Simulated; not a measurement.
**Cu: single-point calculation**

Cu (3 atoms in the cell), computed with DFT, r2SCAN, plane waves, PAW, no spin polarisation.

The structure derives from a Materials Project entry. Figures and captions count atoms from 1; the log counts them from 0 in places.

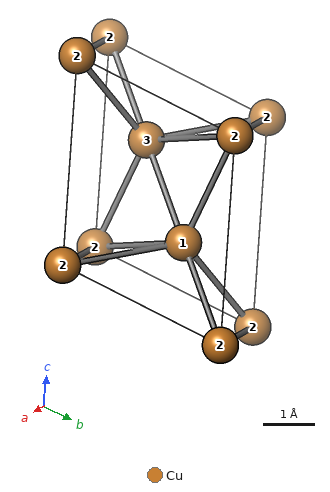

*The input geometry (ball-and-stick view of the reduced cell, seen slightly off an axis; atoms are numbered from 1 in the order of the input).*

Near neighbours in the crystal (not all of them lie inside the picture): Cu has 12 Cu at 2.41 to 2.55 Å.

**The input**
```yaml
crystal:
  lattice:
    - [4.1772267333, 0.0, -0.0049859679]
    - [-2.0886133667, 3.6175870454, 0.0024929839]
    - [-1.3950183111, 0.0, 2.1376507875]
  atoms:
    - { symbol: Cu, position: [0.3333333333, 0.6666666667, 0.0] }
    - { symbol: Cu, position: [0.0, 0.0, 0.0] }
    - { symbol: Cu, position: [0.6666666667, 0.3333333333, 0.0] }
basis:
  ecutwfc: "300 eV"
kpoints:
  mp_grid: { grid: [9, 9, 16] }
hamiltonian:
  xc: r2scan
scf:
  occupations: { method: gaussian, width: 0.1 }
output:
  forces: true
  eigenvalues: true
  stress: true
accuracy: low
```

Run as:
```bash
dft run input.yaml --threads 8 --pin off --max-ram 20480MiB --backend cpu --events-out ev --progress --plain --runs-dir out
```

**What the program printed**
```
Warning: basis.ecutwfc = 300 eV is below the records' recommended 500 eV, and the density's cutoff is lower with it unless basis.ecutrho_ratio is high enough to keep the records' density cutoff: compare with a run at a higher cutoff
settings of this run that can trade accuracy for cost: accuracy: low. Do not mix this run's numbers with those of runs without the same settings; the input reference describes each key
Engine: dft, aarch64-unknown-linux-gnu
Pseudopotentials: kind: paw
Pseudopotential: Cu, paw, valence charge 19, recommended cutoff 500 eV (meta_gga), Cu.paw
Functional definition: r2SCAN
  parameter k0 = 0.174
  parameter k1 = 0.065
  parameter a1 = 4.9479
  exchange = r2scan_x(k0 = k0, k1 = k1, a1 = a1)
  correlation = r2scan_c
Crystal: 3 atoms, lattice volume = 32.278 Å³
Basis set: ecut = 300 eV, 369 PW (Γ), exchange–correlation on 72×72×45 points (27 copies of the dense FFT grid, shifted against one another)
Bands: 35, of which v1, the nominal top of the filled ones, is band 29 counted from 1 (28 counted from 0)
Symmetry: 12 space group operations
Space group: C2/m (ITA 12), of the structure as read, at distance tolerance 3.2e-5 Å
k-points: 365 of 1296
Non-local potential: Cu, projectors of the file, l = 0: 3, l = 1: 2, l = 2: 3, l = 3: 1
PAW form: soft (Blöchl's): semilocal exchange-correlation on the pseudo side does not see the compensation charge
PAW frozen core: Cu, regenerated for the run's functional (the file was generated under x = pbe(κ = 0.804, μ = 0.2195149727645171), c = pbe(β = 0.06672455060314922))
PAW one-centre angular grid: Cu, 590 points (default); XC on 160 Gauss nodes
Initial density: superposition of atomic densities (neutral atoms: chi_scale 0, normalization atom), corrected by the library's trained network
Initial wavefunctions: pseudopotential atomic-orbital guess
Functional: x = r2scan, c = r2scan; τ floored in thin density (d = 2e-4 eV/Å³)
SCF iter   1: F=—  HF=-19892.780272 eV  |F-HF|=—  |Δ(HF+E_count)|=         —  Δρ=3.61e-2  dr2=2.42e-1  dr2_τ=2.97e-3  ethr=1.77e-3  ⟨swp⟩=4.1  Hψ=39767  notcnv=0  defer=43
preconditioner: auto → Kerker (q_TF=auto, 3.000 Å⁻¹)  [metal: Δε(μ)=0.009 eV  Ē_g=12.556 eV  σ=0.100 eV  W_gap=0.05  n_scr=12 (ndim 8)  ℏωp=37.5 eV  f_vac=0.000  D(μ)=0.59/eV (n_scr^D=2)]
SCF iter   2: F=—  HF=-19892.787346 eV  |F-HF|=—  |Δ(HF+E_count)|=   7.07e-3  Δρ=2.04e-2  dr2=8.66e-2  dr2_τ=2.29e-3  ethr=4.25e-4  ⟨swp⟩=2.0  Hψ=16805  notcnv=0  defer=622
SCF iter   3: F=—  HF=-19892.756121 eV  |F-HF|=—  |Δ(HF+E_count)|=   3.12e-2  Δρ=2.39e-3  dr2=1.04e-3  dr2_τ=3.99e-5  ethr=1.52e-4  ⟨swp⟩=2.0  Hψ=13546  notcnv=0  defer=622
SCF iter   4: F=—  HF=-19892.760084 eV  |F-HF|=—  |Δ(HF+E_count)|=   3.96e-3  Δρ=4.37e-3  dr2=2.79e-3  dr2_τ=2.34e-5  ethr=1.82e-6  ⟨swp⟩=2.0  Hψ=22558  notcnv=0  defer=622
SCF iter   5: F=—  HF=-19892.759456 eV  |F-HF|=—  |Δ(HF+E_count)|=   6.28e-4  Δρ=5.19e-4  dr2=3.27e-5  dr2_τ=3.79e-7  ethr=1.82e-6  ⟨swp⟩=3.0  Hψ=22541  notcnv=0  defer=622
SCF iter   6: F=—  HF=-19892.759474 eV  |F-HF|=—  |Δ(HF+E_count)|=   1.85e-5  Δρ=1.12e-4  dr2=3.68e-6  dr2_τ=3.45e-8  ethr=5.74e-8  ⟨swp⟩=2.1  Hψ=17059  notcnv=0  defer=622
SCF iter   7: F=—  HF=-19892.759477 eV  |F-HF|=—  |Δ(HF+E_count)|=   3.22e-6  Δρ=2.52e-5  dr2=1.58e-7  dr2_τ=2.82e-9  ethr=6.45e-9  ⟨swp⟩=2.0  Hψ=17816  notcnv=0  defer=622
SCF iter   8: F=-19892.759478 eV  HF=-19892.759478 eV  |F-HF|=1.21e-9  |Δ(HF+E_count)|=   2.25e-7  Δρ=5.85e-6  dr2=6.87e-9  dr2_τ=5.54e-11  ethr=1.75e-10  ⟨swp⟩=7.3  Hψ=46232  notcnv=0
SCF 1 converged in 8 iterations: F = -19892.759478 eV  dr2 = 6.87e-9
  greatest PAW one-centre occupation: 1.000 electrons in one spin orbital (limit 2), on the Cu atom at site 2 (counted from 0), in its partial waves of l = 0
SCF converged after 8 iterations
Free energy (F): -19892.759478 eV
Harris-Foulkes:  -19892.759478 eV  (|F-HF|=1.21e-9)
Internal energy: -19892.756330 eV  (E = F + TS)
E sigma→0 (E₀):  -19892.757904 eV
Entropy (-TS):   -0.003147 eV (-1.049 meV/atom)
Fermi energy:    18.640500 eV
--- Per-component energies (eV) ---
  E_band       = -1063.539282
  E_kinetic    = 903.391806
  E_local      = -11706.466517  (includes V_loc(G=0)·N_el)
  E_nonlocal   = 1216.090542
  E_hartree    = 5199.580657
  E_xc         = -252.719626
  E_vxc        = -375.964972  (∫ρ·V_xc dr)
  E_paw        = -5060.538756  (= ΣΔE_a)
  E_vpaw       = -1526.770711  (= ΣTr[D̂ρ^β])
  E_aug_tail   = -0.015237  (compensation charges beyond the density's cutoff)
  E_vtau       = 27.025087  (kinetic-family band-sum trace: ∫τ·v_τ [+ j·A + Jᵃ·Aᵃ] dr)
  E_ewald      = -10191.175874
  E_core_change = -0.903324  (= ΣΔE_core)
  E_smearing   = -0.003147  (= −TS)
  E_closure    = 0.000000  (closes the sum)
  Σ components = -19892.759478   (vs F -19892.759478, Δ=0.00e0)
--- Forces (eV/Å), atoms counted from 1 ---
  atom   1  Cu     0.00000000     0.00000000     0.00000000
  atom   2  Cu     0.00000000     0.00000000     0.00000000
  atom   3  Cu     0.00000000    -0.00000000     0.00000000
  max |Σ_I F_I| component: 6.61e-27 eV/Å
--- Stress (GPa, compression-positive) ---
       21.194574      -0.000000      -0.039573
       -0.000000      21.337357      -0.000000
       -0.039574      -0.000000       2.267439
  P = ⅓ Tr σ = 14.9331 GPa (149.331 kbar)
--- Band table (eV; the first three rows and the last of 365) ---
  k-point 0: bands = ["-98.2201", "-98.1930", "-98.1930", "-54.0811", "-54.0811", "-54.0706", "-54.0706", "-53.9705", "-53.9705", "-53.9529", "-53.9487", "-53.9388", "8.1479", "14.0281", "14.0281", "14.1370", "14.1370", "14.7715", "14.8657", "14.8657", "15.2074", "15.2240", "15.8071", "15.8071", "16.1119", "16.1196", "16.4917", "16.4917", "22.8773", "22.8773", "25.4237", "25.4237", "28.4759", "28.4759", "35.9818"]
  k-point 1: bands = ["-98.2222", "-98.1938", "-98.1938", "-54.0824", "-54.0824", "-54.0704", "-54.0704", "-53.9715", "-53.9715", "-53.9531", "-53.9530", "-53.9432", "8.2874", "14.0499", "14.0499", "14.1381", "14.1381", "14.7510", "14.8240", "14.8240", "15.2189", "15.2204", "15.7699", "15.7699", "16.1118", "16.1192", "16.5404", "16.5404", "22.9138", "22.9138", "25.1492", "25.1492", "29.0496", "29.0496", "34.7150"]
  k-point 2: bands = ["-98.2228", "-98.1960", "-98.1960", "-54.0854", "-54.0854", "-54.0697", "-54.0697", "-53.9734", "-53.9734", "-53.9587", "-53.9559", "-53.9557", "8.7016", "14.0871", "14.0871", "14.1482", "14.1482", "14.6860", "14.7406", "14.7406", "15.2424", "15.2437", "15.7112", "15.7112", "16.1188", "16.1250", "16.6279", "16.6279", "22.9791", "22.9791", "24.7371", "24.7371", "30.3819", "30.3819", "32.7606"]
  k-point 364: bands = ["-98.2143", "-98.1992", "-98.1992", "-54.1101", "-54.1101", "-54.0226", "-54.0003", "-54.0003", "-53.9761", "-53.9682", "-53.9682", "-53.9505", "10.1883", "13.1301", "13.1301", "14.5267", "14.5847", "14.5847", "15.2052", "15.2052", "15.4194", "15.5018", "15.5018", "15.6145", "15.7232", "16.2527", "16.7312", "16.7312", "18.5683", "18.5683", "25.5377", "25.5377", "35.3742", "35.3742", "37.7096"]
settings of this run that can trade accuracy for cost: accuracy: low. Do not mix this run's numbers with those of runs without the same settings; the input reference describes each key
```

**Key numbers**

```tsv
quantity	value
outcome	converged
space group (tolerance 0.01 Å)	R-3m (166)
electrons treated	57
free energy	−19892.7595 eV
Fermi energy	18.640 eV
gap on the k-point mesh	none (metallic)
pressure	14.93 GPa
largest force (length of the vector)	under 0.001 eV/Å
hardware	8 threads of Arm Neoverse V2, 24 GiB of memory available, shared host
wall time	3 s (CPU time 22 s)
peak memory	0.51 GiB
```

**Remarks**

Settings chosen away from the usual ones: accuracy set to low; basis.ecutwfc set to 300 eV (from 500). These settings are looser than, or depart from, a standard set-up, so the numbers are not reference values for this system. Warnings of the run: the cutoff is below the recommended one. The input asks for low accuracy.
